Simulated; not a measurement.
# Density of states of Na₂S by PBE and r²SCAN

Na₂S (space group Fm3̄m, No. 225); a = 6.547 Å. The same cell was run with PBE and r²SCAN. Each set counts from its own valence-band top. Curves are smoothed (Gaussian, σ = 0.1 eV).

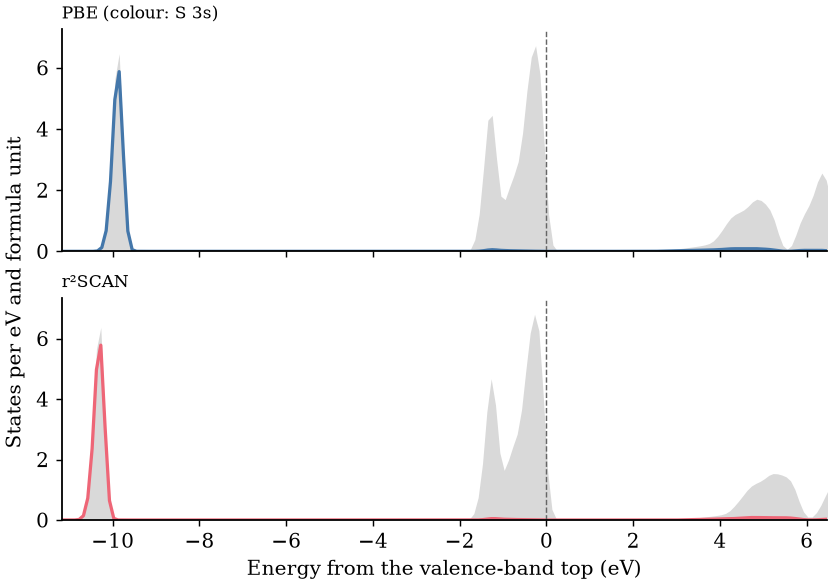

Means are taken over the group of filled bands that holds most of a shell.

| level | gap (eV) | mean energy of filled S 3s (eV) | mean energy of filled S 3p (eV) |
| --- | --- | --- | --- |
| PBE | 2.48 | −9.89 | −0.62 |
| r²SCAN | 3.03 | −10.32 | −0.61 |

The gap is 0.55 eV wider with r²SCAN. Counted from the valence-band top, the filled S 3s states lie at −9.89 eV on average with PBE and at −10.32 eV with r²SCAN.

Values given without a source come from calculations.

Run times and hardware (SCF, bands and DOS, Na2S, 3 atoms, k-mesh 8×8×8, dense mesh 12×12×12), all on 2 threads of Arm Neoverse V2, shared host:

| level | cutoff | wall time |
| --- | --- | --- |
| PBE | 420 eV | 4.5 s |
| r2SCAN | 500 eV | 9.2 s |
